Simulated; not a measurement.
# Zone-centre vibrations of CuCl

Nantokite (CuCl, space group F4̄3m, No. 216), a = 5.207 Å. Zone-centre modes computed with LDA by linear response (a plane-wave cutoff of 420 eV and 8 × 8 × 8 k-points), at the computed lattice constants. Each line is drawn with a width of 10 cm⁻¹, chosen for the plot; the lines are those of transverse modes, and the longitudinal ones of polar modes lie higher.

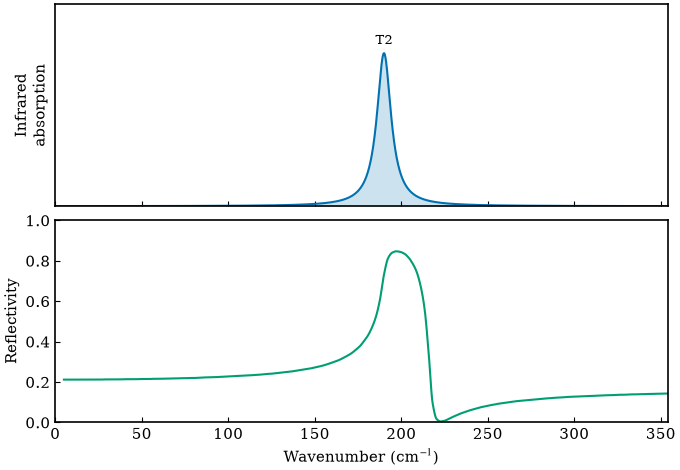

With two atoms in the primitive cell there are 3 optical modes. The two transverse ones lie at 190.0 cm⁻¹; the longitudinal one is lifted by its electric field. The vibrations raise the dielectric constant from 5.60 (electrons alone) to 7.31. By the Lyddane–Sachs–Teller relation the longitudinal partner of the single infrared mode then lies at 217 cm⁻¹. More than 80 % of the light is reflected from about 190 to 205 cm⁻¹: the reststrahlen band. The reflectivity treats each mode as an oscillator whose damping is assumed to be 2 % of its frequency.

Cost of the run (DFPT phonons, LDA, CuCl, 2 atoms, k-mesh 8×8×8, cutoff 420 eV): 33 s of wall time on 4 threads of Intel Xeon at 2.50GHz (Skylake/Cascade Lake), shared host.
